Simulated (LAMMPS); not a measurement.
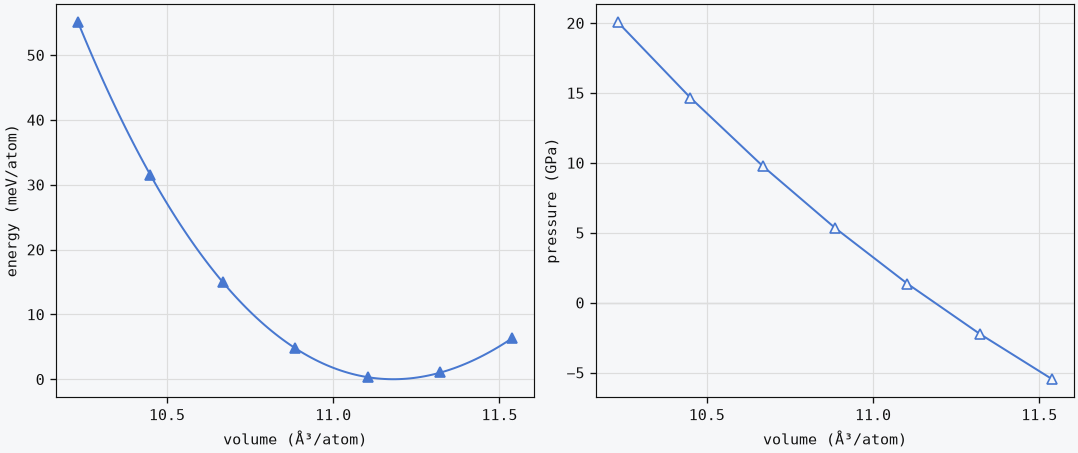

Caption: Energy and pressure against volume for Co, space group P-3m1 (No. 164).

A third-order Birch–Murnaghan fit gives V0 = 11.18 Å³/atom, B0 = 188 GPa and B′ = 4.3. The energy is 55.07 meV/atom at volume 10.23 Å³/atom and 6.32 meV/atom at 11.54 Å³/atom; the lowest computed point is at volume 11.10 Å³/atom (0.32 meV/atom). The pressure falls from 20.06 GPa at volume 10.23 Å³/atom to −5.47 GPa at 11.54 Å³/atom, and changes sign near 11.19 Å³/atom.

Computed with LAMMPS 22 Jul 2025 update 4: interatomic potential or force field; energies at scaled volumes of the given cell, shape and fractions fixed unless a setting frees them, counted from the fit's minimum, third-order Birch-Murnaghan fit.

- method: EAM
- potentials: Zhou04_create_eam

Cell as given: a = 2.487 Å, b = 2.487 Å, c = 4.063 Å, α = 90.00°, β = 90.00°, γ = 120.00°; 2 atoms.

Note: shape and atomic fractions are frozen while scaling, which makes layered, chain and framework solids too stiff.

Input file:
```
units metal
atom_style atomic
boundary p p p
atom_modify map array
read_data data.Co
pair_style eam/alloy
pair_coeff * * Co.eam.alloy Co
neighbor 2.0 bin
neigh_modify every 1 delay 0 check yes one 10000 page 200000
thermo_style custom step temp pe ke etotal press pxx pyy pzz pyz pxz pxy lx ly lz xy xz yz fmax
thermo_modify norm no format float %.10g
thermo 1
dump d all custom 1 dump.txt id type xsu ysu zsu fx fy fz
dump_modify d sort id format float %.9g
run 0
undump d
thermo 0
thermo_style custom step pe press vol pxx pyy pzz pyz pxz pxy fmax
thermo_modify norm no format float %.10g
change_box all x scale 0.979586108716 y scale 0.979586108716 z scale 0.979586108716 xy final $(xy*0.979586108716) xz final $(xz*0.979586108716) yz final $(yz*0.979586108716) remap units box
run 0
print "eos $(vol/atoms:%.8f) $(pe/atoms:%.9f) $(press:%.4f)"
change_box all x scale 1.007042485551 y scale 1.007042485551 z scale 1.007042485551 xy final $(xy*1.007042485551) xz final $(xz*1.007042485551) yz final $(yz*1.007042485551) remap units box
run 0
print "eos $(vol/atoms:%.8f) $(pe/atoms:%.9f) $(press:%.4f)"
change_box all x scale 1.006896769663 y scale 1.006896769663 z scale 1.006896769663 xy final $(xy*1.006896769663) xz final $(xz*1.006896769663) yz final $(yz*1.006896769663) remap units box
run 0
print "eos $(vol/atoms:%.8f) $(pe/atoms:%.9f) $(press:%.4f)"
change_box all x scale 1.006756961724 y scale 1.006756961724 z scale 1.006756961724 xy final $(xy*1.006756961724) xz final $(xz*1.006756961724) yz final $(yz*1.006756961724) remap units box
run 0
print "eos $(vol/atoms:%.8f) $(pe/atoms:%.9f) $(press:%.4f)"
change_box all x scale 1.006622709560 y scale 1.006622709560 z scale 1.006622709560 xy final $(xy*1.006622709560) xz final $(xz*1.006622709560) yz final $(yz*1.006622709560) remap units box
run 0
print "eos $(vol/atoms:%.8f) $(pe/atoms:%.9f) $(press:%.4f)"
change_box all x scale 1.006493688448 y scale 1.006493688448 z scale 1.006493688448 xy final $(xy*1.006493688448) xz final $(xz*1.006493688448) yz final $(yz*1.006493688448) remap units box
run 0
print "eos $(vol/atoms:%.8f) $(pe/atoms:%.9f) $(press:%.4f)"
change_box all x scale 1.006369598483 y scale 1.006369598483 z scale 1.006369598483 xy final $(xy*1.006369598483) xz final $(xz*1.006369598483) yz final $(yz*1.006369598483) remap units box
run 0
print "eos $(vol/atoms:%.8f) $(pe/atoms:%.9f) $(press:%.4f)"
```

Launched with:
```bash
python create_eam.py -n Co
lmp -in in.lammps -log none -nocite
```

Timing: the LAMMPS run behind this took 0.1 s of wall time on one thread of Arm Neoverse V1. The host was shared with other jobs.
